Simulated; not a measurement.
# B3Ru2: a trial structure relaxed, part 3 of 4

Where does this trial cell of B3Ru2 go when cell and atoms are let free?

DFT PBE, scalar-relativistic, plane waves, PAW.

## (4) Spin check on a coarse mesh

File input.yaml:

```yaml
crystal:
  lattice:
    - [3.5862046911, 0.0, 0.0]
    - [-1.7931023455, 3.1057443656, 0.0]
    - [0.0, 0.0, 4.2768499336]
  atoms:
    - { symbol: B, position: [0.0, 0.0, 0.7107387659] }
    - { symbol: B, position: [0.0, 0.0, 0.2892612341] }
    - { symbol: B, position: [0.6666666667, 0.3333333333, 0.0] }
    - { symbol: Ru, position: [0.6666666667, 0.3333333333, 0.5], spin: 1.0 }
    - { symbol: Ru, position: [0.3333333333, 0.6666666667, 0.0], spin: 1.0 }
basis:
  ecutwfc: 420
kpoints:
  mp_grid: { grid: [6, 6, 4] }
hamiltonian:
  xc: pbe
scf:
  occupations: { method: gaussian, width: 0.1 }
  lower_state_search: "off"
output:
  forces: true
  stress: true
  eigenvalues: true
  populations: true
magnetization:
  spin_polarized: true
```

Launch:

```
dft run input.yaml --threads 1 --pin off --max-ram 2560MiB --backend cpu --events-out ev --progress --plain --runs-dir out
```

Standard output, shortened:

```text
[...]
SCF converged after 15 iterations
Magnetization: 0.0000 μB (20.5000 up, 20.5000 down)
Absolute magnetization: 0.0000 μB (∫|ρ↑−ρ↓|, with the PAW one-centre terms)
Spin contamination: 0.0000 ħ² per cell (⟨S²⟩ above its minimum at these occupations)
[...]
       -0.000000       0.012367       0.000000
        0.000000       0.000000      -0.013015
  P = ⅓ Tr σ = 0.0039 GPa (0.039 kbar)
--- Band table (eV; the first three rows and the last of 42) ---
[... band rows left out ...]
[...]
--- Löwdin populations: 5 sites ---
  site symbol       q [e]    m [muB]
     0      B      3.2786     0.0000
     1      B      3.2786     0.0000
     2      B      3.2376     0.0000
     3     Ru     15.4898    -0.0000
     4     Ru     15.6144    -0.0000
  spilling = 0.002468 (of n_electrons = 41.000000)
```

Wall time 16 s (1 thread of Intel Xeon at 2.50GHz (Skylake/Cascade Lake), shared host); peak memory 0.36 GiB.

By site:

```csv
atom,Löwdin electrons
B1,3.28
B2,3.28
B3,3.24
Ru4,15.49
Ru5,15.61
```

The same cell is solved with trial moments on Ru. The largest site moment that stays is 0.00 μB and the cell's total 0.00 μB. The workflow keeps spin only above 0.25 μB on a site, so the next run goes without spin.

## (5) Relaxation on the finer mesh

The end of the coarse run is made exact in the group found at a tolerance of 0.06 Å and reduced to its primitive cell.

File input.yaml:

```yaml
crystal:
  lattice:
    - [3.5862046911, 0.0, 0.0]
    - [-1.7931023455, 3.1057443656, 0.0]
    - [0.0, 0.0, 4.2768499336]
  atoms:
    - { symbol: B, position: [0.0, 0.0, 0.7107387659] }
    - { symbol: B, position: [0.0, 0.0, 0.2892612341] }
    - { symbol: B, position: [0.6666666667, 0.3333333333, 0.0] }
    - { symbol: Ru, position: [0.6666666667, 0.3333333333, 0.5] }
    - { symbol: Ru, position: [0.3333333333, 0.6666666667, 0.0] }
basis:
  ecutwfc: 420
kpoints:
  mp_grid: { grid: [12, 12, 10] }
hamiltonian:
  xc: pbe
scf:
  occupations: { method: gaussian, width: 0.1 }
output:
  forces: true
  stress: true
  eigenvalues: true
  write_density: true
  write_potential: true
  elf: true
  volumetric_format: npy
relax:
  adjacent_minimum: "off"
  f_tol: 0.01
  max_steps: 80
  cell: { stress_tol: 0.05 }
```

Launch:

```
dft run input.yaml --threads 1 --pin off --max-ram 2560MiB --backend cpu --events-out ev --progress --plain --runs-dir out
```

Standard output:

```text
Warning: RAYON_NUM_THREADS=1 ignored (pool sized by the plan → 1); use --threads N
[... 9 set-up lines as earlier in the session ...]
Crystal: 5 atoms, lattice volume = 47.635 Å³
Basis set: ecut = 420 eV, 921 PW (Γ), exchange–correlation on 48×48×60 points (8 copies of the dense FFT grid, shifted against one another)
Bands: 26, of which v1, the nominal top of the filled ones, is band 21 counted from 1 (20 counted from 0)
[... 2 set-up lines as earlier in the session ...]
k-points: 114 of 1440 (time reversal used)
[... 8 set-up lines as earlier in the session ...]
SCF iter   1: F=—  HF=-12224.127090 eV  |F-HF|=—  |Δ(HF+E_count)|=         —  Δρ=1.79e-2  dr2=1.96e-1  ethr=1.77e-3  ⟨swp⟩=5.4  Hψ=11954  notcnv=0
preconditioner: auto → Kerker (q_TF=auto, 2.661 Å⁻¹)  [metal: Δε(μ)=0.023 eV  Ē_g=7.699 eV  σ=0.100 eV  W_gap=0.13  n_scr=20 (ndim 8)  ℏωp=26.9 eV  f_vac=0.000  D(μ)=1.60/eV (n_scr^D=8)]
SCF iter   2: F=—  HF=-12224.104790 eV  |F-HF|=—  |Δ(HF+E_count)|=   2.23e-2  Δρ=7.85e-3  dr2=3.84e-2  ethr=4.77e-4  ⟨swp⟩=1.2  Hψ=3908  notcnv=0
SCF iter   3: F=—  HF=-12224.099199 eV  |F-HF|=—  |Δ(HF+E_count)|=   5.59e-3  Δρ=1.46e-3  dr2=1.38e-3  ethr=9.36e-5  ⟨swp⟩=2.1  Hψ=3405  notcnv=0
SCF iter   4: F=—  HF=-12224.098875 eV  |F-HF|=—  |Δ(HF+E_count)|=   3.24e-4  Δρ=2.68e-4  dr2=6.03e-5  ethr=3.38e-6  ⟨swp⟩=2.4  Hψ=4601  notcnv=0
SCF iter   5: F=—  HF=-12224.098907 eV  |F-HF|=—  |Δ(HF+E_count)|=   3.20e-5  Δρ=9.76e-5  dr2=6.31e-6  ethr=1.47e-7  ⟨swp⟩=2.0  Hψ=4637  notcnv=0  defer=2
SCF iter   6: F=—  HF=-12224.098907 eV  |F-HF|=—  |Δ(HF+E_count)|=   5.78e-7  Δρ=3.06e-5  dr2=5.29e-7  ethr=1.54e-8  ⟨swp⟩=2.1  Hψ=3955  notcnv=0  defer=2
SCF iter   7: F=-12224.098907 eV  HF=-12224.098907 eV  |F-HF|=2.01e-8  |Δ(HF+E_count)|=   1.93e-8  Δρ=8.99e-6  dr2=5.22e-8  ethr=2.44e-10  ⟨swp⟩=10.9  Hψ=19560  notcnv=0
SCF 1 converged in 7 iterations: F = -12224.098907 eV  dr2 = 5.22e-8
relax step   1: F+E_penalty+E_count = -12224.09890651 eV  Δ(F+E_penalty+E_count) = +0.000e0 eV  max|allowed force component| = 4.351e-2 eV/Å  Δτ_max = 0.0000 Å  P = +0.029 GPa  Ω = 47.635 Å³  (7 SCF iters, dr2 threshold 1.00e-7 eV, accepted)
Crystal: 5 atoms, lattice volume = 47.660 Å³
[... 2 set-up lines as earlier in the session ...]
iter 1 solved again at ethr=2.31e-7 eV; its pass at ethr=3.10e-3 eV (dr2=9.48e-5 eV) is discarded
SCF iter   1: F=—  HF=-12224.099499 eV  |F-HF|=—  |Δ(HF+E_count)|=         —  Δρ=4.19e-4  dr2=9.18e-5  ethr=2.31e-7  ⟨swp⟩=3.0  Hψ=14998  notcnv=0
preconditioner: auto → Kerker (q_TF=auto, 2.661 Å⁻¹)  [metal: Δε(μ)=0.020 eV  Ē_g=7.692 eV  σ=0.100 eV  W_gap=0.11  n_scr=20 (ndim 8)  ℏωp=26.9 eV  f_vac=0.000  D(μ)=1.66/eV (n_scr^D=20)]
SCF iter   2: F=—  HF=-12224.099531 eV  |F-HF|=—  |Δ(HF+E_count)|=   3.18e-5  Δρ=2.38e-4  dr2=3.15e-5  ethr=2.24e-7  ⟨swp⟩=1.0  Hψ=2964  notcnv=0
SCF iter   3: F=—  HF=-12224.099523 eV  |F-HF|=—  |Δ(HF+E_count)|=   8.04e-6  Δρ=3.14e-5  dr2=8.33e-7  ethr=7.68e-8  ⟨swp⟩=2.5  Hψ=4640  notcnv=0
iter 4 did not close the SCF: its close was put off for the readings that it lacked (scf_convergence_deferred on its scf_iter line)
SCF iter   4: F=-12224.099522 eV  HF=-12224.099522 eV  |F-HF|=3.74e-9  |Δ(HF+E_count)|=   2.05e-7  Δρ=7.60e-6  dr2=1.93e-8  ethr=2.03e-9  ⟨swp⟩=2.0  Hψ=4217  notcnv=0
iter 5 did not close the SCF: its close was put off for the readings that it lacked (scf_convergence_deferred on its scf_iter line)
SCF iter   5: F=-12224.099522 eV  HF=-12224.099522 eV  |F-HF|=5.22e-10  |Δ(HF+E_count)|=  7.39e-10  Δρ=1.53e-6  dr2=1.30e-9  ethr=4.70e-11  ⟨swp⟩=2.4  Hψ=4499  notcnv=0
SCF iter   6: F=-12224.099522 eV  HF=-12224.099522 eV  |F-HF|=3.64e-12  |Δ(HF+E_count)|=  2.18e-11  Δρ=2.43e-7  dr2=1.60e-11  ethr=3.17e-12  ⟨swp⟩=4.8  Hψ=15521  notcnv=0
SCF 2 converged in 6 iterations: F = -12224.099522 eV  dr2 = 1.60e-11
relax step   2: F+E_penalty+E_count = -12224.09952243 eV  Δ(F+E_penalty+E_count) = -6.159e-4 eV  max|allowed force component| = 4.058e-2 eV/Å  Δτ_max = 0.0020 Å  P = -0.038 GPa  Ω = 47.660 Å³  energy of the carried Pulay correction = -2.924e-5 eV  (6 SCF iters, dr2 threshold 5.00e-7 eV, accepted)
Crystal: 5 atoms, lattice volume = 47.633 Å³
iter 1 solved again at ethr=2.00e-6 eV; its pass at ethr=3.10e-3 eV (dr2=8.20e-4 eV) is discarded
SCF iter   1: F=—  HF=-12224.100319 eV  |F-HF|=—  |Δ(HF+E_count)|=         —  Δρ=1.17e-3  dr2=8.14e-4  ethr=2.00e-6  ⟨swp⟩=2.9  Hψ=14615  notcnv=0
preconditioner: auto → Kerker (q_TF=auto, 2.661 Å⁻¹)  [metal: Δε(μ)=0.003 eV  Ē_g=7.698 eV  σ=0.100 eV  W_gap=0.02  n_scr=20 (ndim 8)  ℏωp=26.9 eV  f_vac=0.000  D(μ)=1.59/eV (n_scr^D=8)]
SCF iter   2: F=—  HF=-12224.100186 eV  |F-HF|=—  |Δ(HF+E_count)|=   1.34e-4  Δρ=6.71e-4  dr2=2.88e-4  ethr=1.98e-6  ⟨swp⟩=1.0  Hψ=2964  notcnv=0
SCF iter   3: F=—  HF=-12224.100145 eV  |F-HF|=—  |Δ(HF+E_count)|=   4.06e-5  Δρ=8.98e-5  dr2=6.87e-6  ethr=7.03e-7  ⟨swp⟩=2.2  Hψ=4042  notcnv=0
iter 4 did not close the SCF: its close was put off for the readings that it lacked (scf_convergence_deferred on its scf_iter line)
SCF iter   4: F=-12224.100143 eV  HF=-12224.100143 eV  |F-HF|=2.44e-8  |Δ(HF+E_count)|=   2.30e-6  Δρ=2.23e-5  dr2=1.62e-7  ethr=1.68e-8  ⟨swp⟩=2.0  Hψ=4716  notcnv=0
iter 5 did not close the SCF: its close was put off for the readings that it lacked (scf_convergence_deferred on its scf_iter line)
SCF iter   5: F=-12224.100143 eV  HF=-12224.100143 eV  |F-HF|=1.74e-9  |Δ(HF+E_count)|=   5.63e-9  Δρ=4.84e-6  dr2=1.07e-8  ethr=3.95e-10  ⟨swp⟩=2.0  Hψ=3825  notcnv=0
SCF iter   6: F=-12224.100143 eV  HF=-12224.100143 eV  |F-HF|=3.64e-12  |Δ(HF+E_count)|=  6.80e-10  Δρ=9.50e-7  dr2=3.54e-10  ethr=2.60e-11  ⟨swp⟩=5.2  Hψ=16788  notcnv=0
SCF 3 converged in 6 iterations: F = -12224.100143 eV  dr2 = 3.54e-10
relax step   3: F+E_penalty+E_count = -12224.10014275 eV  Δ(F+E_penalty+E_count) = -6.203e-4 eV  max|allowed force component| = 4.951e-3 eV/Å  Δτ_max = 0.0061 Å  P = +0.378 GPa  Ω = 47.633 Å³  energy of the carried Pulay correction = +2.139e-6 eV  (6 SCF iters, dr2 threshold 5.00e-7 eV, accepted)
Crystal: 5 atoms, lattice volume = 47.703 Å³
iter 1 solved again at ethr=1.76e-7 eV; its pass at ethr=3.10e-3 eV (dr2=7.20e-5 eV) is discarded
SCF iter   1: F=—  HF=-12224.100118 eV  |F-HF|=—  |Δ(HF+E_count)|=         —  Δρ=3.12e-4  dr2=6.91e-5  ethr=1.76e-7  ⟨swp⟩=2.0  Hψ=14196  notcnv=0
preconditioner: auto → Kerker (q_TF=auto, 2.660 Å⁻¹)  [metal: Δε(μ)=0.003 eV  Ē_g=7.686 eV  σ=0.100 eV  W_gap=0.02  n_scr=20 (ndim 8)  ℏωp=26.9 eV  f_vac=0.000  D(μ)=1.59/eV (n_scr^D=8)]
SCF iter   2: F=—  HF=-12224.100153 eV  |F-HF|=—  |Δ(HF+E_count)|=   3.51e-5  Δρ=1.57e-4  dr2=1.81e-5  ethr=1.69e-7  ⟨swp⟩=1.0  Hψ=2965  notcnv=0
SCF iter   3: F=—  HF=-12224.100149 eV  |F-HF|=—  |Δ(HF+E_count)|=   4.40e-6  Δρ=3.09e-5  dr2=9.83e-7  ethr=4.40e-8  ⟨swp⟩=1.6  Hψ=3499  notcnv=0
iter 4 did not close the SCF: its close was put off for the readings that it lacked (scf_convergence_deferred on its scf_iter line)
SCF iter   4: F=-12224.100148 eV  HF=-12224.100148 eV  |F-HF|=3.10e-8  |Δ(HF+E_count)|=   2.95e-7  Δρ=8.35e-6  dr2=5.61e-8  ethr=2.40e-9  ⟨swp⟩=1.6  Hψ=3410  notcnv=0
iter 5 did not close the SCF: its close was put off for the readings that it lacked (scf_convergence_deferred on its scf_iter line)
SCF iter   5: F=-12224.100148 eV  HF=-12224.100148 eV  |F-HF|=3.91e-10  |Δ(HF+E_count)|=   1.29e-8  Δρ=2.23e-6  dr2=2.33e-9  ethr=1.37e-10  ⟨swp⟩=2.1  Hψ=4391  notcnv=0
SCF iter   6: F=-12224.100148 eV  HF=-12224.100148 eV  |F-HF|=4.37e-11  |Δ(HF+E_count)|=  1.56e-10  Δρ=5.69e-7  dr2=1.79e-10  ethr=5.69e-12  ⟨swp⟩=5.0  Hψ=16201  notcnv=0
SCF 4 converged in 6 iterations: F = -12224.100148 eV  dr2 = 1.79e-10
relax step   4: F+E_penalty+E_count = -12224.10014823 eV  Δ(F+E_penalty+E_count) = -5.484e-6 eV  max|allowed force component| = 3.438e-3 eV/Å  Δτ_max = 0.0008 Å  P = -0.021 GPa  Ω = 47.703 Å³  energy of the carried Pulay correction = -8.017e-5 eV  (6 SCF iters, dr2 threshold 4.86e-7 eV, accepted)
[... 1 set-up line as earlier in the session ...]
iter 1 solved again at ethr=1.37e-7 eV; its pass at ethr=3.10e-3 eV (dr2=5.62e-5 eV) is discarded
SCF iter   1: F=—  HF=-12224.100182 eV  |F-HF|=—  |Δ(HF+E_count)|=         —  Δρ=1.95e-5  dr2=2.49e-8  ethr=1.37e-7  ⟨swp⟩=3.3  Hψ=19354  notcnv=0
eigensolver tolerance schedule: the retry pair's looser diagonalisation over-reported the residual by 2252.82 of it (diagonalisation noise at 0.11 of the residual, at the tolerance the schedule requests for it); recorded, not acted on — ethr = c·dr2/N_el stays at c = 1.0e-1
preconditioner: auto → Kerker (q_TF=auto, 2.660 Å⁻¹)  [metal: Δε(μ)=0.003 eV  Ē_g=7.685 eV  σ=0.100 eV  W_gap=0.02  n_scr=20 (ndim 8)  ℏωp=26.9 eV  f_vac=0.000  D(μ)=1.59/eV (n_scr^D=8)]
SCF iter   2: F=—  HF=-12224.100227 eV  |F-HF|=—  |Δ(HF+E_count)|=   4.50e-5  Δρ=1.02e-5  dr2=6.30e-9  ethr=6.08e-11  ⟨swp⟩=3.0  Hψ=6217  notcnv=0
SCF iter   3: F=—  HF=-12224.100227 eV  |F-HF|=—  |Δ(HF+E_count)|=   1.94e-8  Δρ=9.94e-7  dr2=1.46e-10  ethr=1.54e-11  ⟨swp⟩=2.1  Hψ=4852  notcnv=0
iter 4 did not close the SCF: its close was put off for the readings that it lacked (scf_convergence_deferred on its scf_iter line)
SCF iter   4: F=-12224.100227 eV  HF=-12224.100227 eV  |F-HF|=0.00e0  |Δ(HF+E_count)|=  1.42e-10  Δρ=2.70e-7  dr2=1.81e-11  ethr=1.00e-12  ⟨swp⟩=1.1  Hψ=2975  notcnv=0
iter 5 did not close the SCF: its close was put off for the readings that it lacked (scf_convergence_deferred on its scf_iter line)
SCF iter   5: F=-12224.100227 eV  HF=-12224.100227 eV  |F-HF|=1.82e-12  |Δ(HF+E_count)|=  5.46e-12  Δρ=5.52e-8  dr2=2.05e-12  ethr=1.00e-12  ⟨swp⟩=1.0  Hψ=2964  notcnv=0
iter 6 did not close the SCF: its close was put off for the readings that it lacked (scf_convergence_deferred on its scf_iter line)
SCF iter   6: F=-12224.100227 eV  HF=-12224.100227 eV  |F-HF|=0.00e0  |Δ(HF+E_count)|=  1.82e-12  Δρ=1.74e-8  dr2=1.87e-13  ethr=1.00e-12  ⟨swp⟩=1.0  Hψ=2964  notcnv=0
iter 7 did not close the SCF: its close was put off for the readings that it lacked (scf_convergence_deferred on its scf_iter line)
SCF iter   7: F=-12224.100227 eV  HF=-12224.100227 eV  |F-HF|=3.64e-12  |Δ(HF+E_count)|=  3.64e-12  Δρ=4.56e-9  dr2=1.11e-14  ethr=1.00e-12  ⟨swp⟩=1.0  Hψ=2964  notcnv=0
SCF iter   8: F=-12224.100227 eV  HF=-12224.100227 eV  |F-HF|=0.00e0  |Δ(HF+E_count)|=  3.64e-12  Δρ=1.47e-9  dr2=5.74e-16  ethr=1.00e-12  ⟨swp⟩=2.6  Hψ=8906  notcnv=0
SCF 5 converged in 8 iterations: F = -12224.100227 eV  dr2 = 5.74e-16
relax step   5: F+E_penalty+E_count = -12224.10022663 eV  Δ(F+E_penalty+E_count) = -7.840e-5 eV  max|allowed force component| = 3.307e-3 eV/Å  Δτ_max = 0.0000 Å  P = -0.019 GPa  Ω = 47.703 Å³  stress off target by 3.55e-2 GPa  SCF on the basis re-selected at this cell (its energy is not comparable with the rows above)  (8 SCF iters)
basis re-selected at this cell: Δ(F+E_penalty+E_count) = -7.840e-5 eV, ΔP = +0.001 GPa vs the last step (what re-selecting the basis moved, of the pressure what is left beyond the Pulay correction that the steps carried, after the strain that the cell walked since its last selection, with what the two solves' SCF thresholds leave and, on support functions, any second-order correction that the steps lacked; it is no measure of the basis error at this ecutwfc). This SCF's stress stands 3.55e-2 GPa from its target on what of the cell is left free (relax.cell.stress_tol is 5.00e-2 GPa) and its largest allowed force component is 3.31e-3 eV/Å (relax.f_tol is 1.00e-2 eV/Å): within both
SCF converged after 8 iterations
Free energy (F): -12224.100227 eV
Harris-Foulkes:  -12224.100227 eV  (|F-HF|=0.00e0)
Internal energy: -12224.092256 eV  (E = F + TS)
E sigma→0 (E₀):  -12224.096242 eV
Entropy (-TS):   -0.007970 eV (-1.594 meV/atom)
Fermi energy:    18.733228 eV
--- Per-component energies (eV) ---
  E_band       = -173.475925
  E_kinetic    = 1177.355232
  E_local      = -3227.887103  (includes V_loc(G=0)·N_el)
  E_nonlocal   = 723.466935
  E_hartree    = 1100.443456
  E_xc         = -477.977823
  E_vxc        = -593.754172  (∫ρ·V_xc dr)
  E_paw        = -7158.752790  (= ΣΔE_a)
  E_vpaw       = -453.543344  (= ΣTr[D̂ρ^β])
  E_aug_tail   = -0.000385  (compensation charges beyond the density's cutoff)
  E_ewald      = -4360.739779
  E_smearing   = -0.007970  (= −TS)
  E_closure    = 0.000000  (closes the sum)
  Σ components = -12224.100227   (vs F -12224.100227, Δ=0.00e0)
--- Forces (eV/Å), atoms counted from 1 ---
  atom   1  B     -0.00000000     0.00000000     0.00330656
  atom   2  B     -0.00000000     0.00000000    -0.00330656
  atom   3  B     -0.00000000     0.00000000     0.00000000
  atom   4  Ru    -0.00000000    -0.00000000     0.00000000
  atom   5  Ru     0.00000000     0.00000000     0.00000000
  max |Σ_I F_I| component: 1.76e-16 eV/Å
--- Stress (GPa, compression-positive) ---
       -0.035508      -0.000000       0.000000
       -0.000000      -0.035508       0.000000
        0.000000       0.000000       0.012763
  P = ⅓ Tr σ = -0.0194 GPa (-0.194 kbar)
--- Band table (eV; the first three rows and the last of 114) ---
  k-point 0: bands = ["-54.6833", "-54.2583", "-24.8313", "-24.7317", "-24.7317", "-24.4195", "-24.4195", "-24.1584", "5.2140", "9.2597", "11.8850", "11.8850", "12.9535", "14.3942", "14.3942", "15.0396", "15.0396", "16.1947", "16.3050", "16.3050", "17.5996", "21.1756", "22.4467", "23.2383", "23.2383", "24.0996"]
  k-point 1: bands = ["-54.6831", "-54.2585", "-24.8279", "-24.7309", "-24.7309", "-24.4203", "-24.4203", "-24.1623", "5.2924", "9.1549", "11.8627", "11.8627", "12.8563", "14.1666", "14.1666", "15.1940", "15.1940", "16.2613", "16.5386", "16.5386", "17.7407", "20.7481", "22.9718", "23.1543", "23.1543", "23.4486"]
  k-point 2: bands = ["-54.6828", "-54.2589", "-24.8188", "-24.7286", "-24.7286", "-24.4226", "-24.4226", "-24.1725", "5.5234", "8.8382", "11.8139", "11.8139", "12.6875", "13.7426", "13.7426", "15.5645", "15.5645", "16.2863", "17.0155", "17.0155", "18.1603", "20.2562", "22.6096", "22.6096", "23.0299", "23.0299"]
  k-point 113: bands = ["-54.6790", "-54.2568", "-24.8391", "-24.7773", "-24.7594", "-24.4700", "-24.4138", "-24.1674", "8.7165", "9.5728", "10.3414", "11.0278", "11.5824", "14.6129", "14.9575", "15.1099", "15.1280", "15.8064", "16.2092", "17.2502", "18.3760", "19.2031", "19.8980", "20.3487", "22.6441", "24.5723"]
--- Relaxed structure (4 steps of the walk, 4 accepted, 1 SCFs on fresh bases) ---
  F+E_penalty+E_count = -12224.10022663 eV   max|allowed force component| = 3.307e-3 eV/Å   (the final SCF, on the basis selected at the relaxed cell)
  cell:  # Å, volume = 47.7026 Å³
    - [3.578543842933387, -2.8805792742053827e-11, 0.0]
    - [-1.789271921441747, 3.0991098765511063, 0.0]
    - [0.0, 0.0, 4.301291363879464]
  atoms:
    - { symbol: B, position: [1.5543122343879762e-17, -8.881784196952783e-17, 0.7086583790290372] }
    - { symbol: B, position: [1.5543122343879762e-17, -8.881784196952783e-17, 0.2913416209709628] }
    - { symbol: B, position: [0.6666666666666665, 0.33333333333333326, 0.0] }
    - { symbol: Ru, position: [0.6666666666666665, 0.33333333333333326, 0.49999999999999994] }
    - { symbol: Ru, position: [0.33333333333333337, 0.6666666666666666, 0.0] }
```

Wall time 2.5 min (1 thread of Intel Xeon at 2.50GHz (Skylake/Cascade Lake), shared host); peak memory 0.46 GiB.

Step by step:

```csv
step,E - E(step 1) (eV/cell),largest force component (eV/Å),pressure (GPa),volume (Å³)
1,0.0000,0.0435,0.03,47.63
2,-0.0006,0.0406,-0.04,47.66
3,-0.0012,0.0050,0.38,47.63
4,-0.0012,0.0034,-0.02,47.70
5,-0.0013,0.0033,-0.02,47.70
```

Step 1 is the start. Step 5 repeats the geometry before it on a plane-wave basis chosen anew for that cell, so its energy need not be comparable with the rows above.

|  | before | after | change |
| --- | --- | --- | --- |
| a (Å) | 3.586 | 3.579 | -0.2 % |
| b (Å) | 3.586 | 3.579 | -0.2 % |
| c (Å) | 4.277 | 4.301 | +0.6 % |
| volume (Å³/atom) | 9.53 | 9.54 | +0.1 % |
| shortest distance (Å) | 1.803 | 1.795 | -0.4 % |
| space group (0.01 Å) | P-6m2 | P-6m2 | same |

Forces and stress were held to the start's 12 operations: a distortion of lower symmetry was not tested.

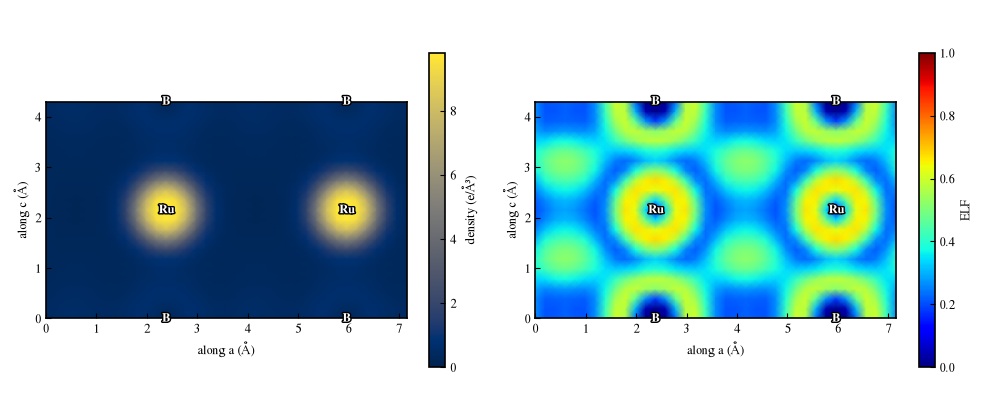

Density (left) and ELF (right) in a lattice plane of the grid's cell (edges 3.58 and 4.30 Å, at 0.333 of the third edge), which holds B and Ru. Only atoms in the plane are labelled. Both are smooth fields of the valence electrons: close to the nuclei they are not physical.

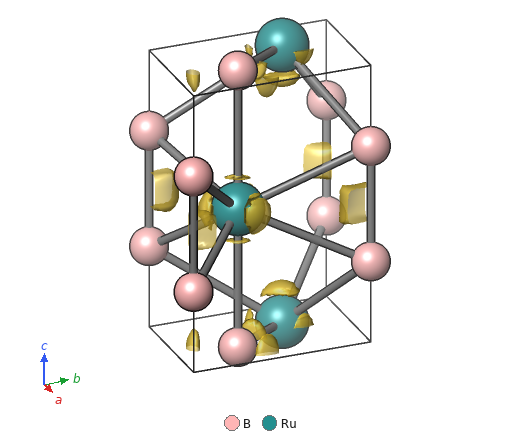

Surface of ELF = 0.68, drawn in one cell.

Maxima of ELF outside the ion cores: 0.78 on the B–B line, 0.9 Å from B; 0.74 on the B–Ru line, 0.7 Å from B; 0.65 in the shell around B, 0.7 Å from B.

(Part 3 of 4 ends here.)
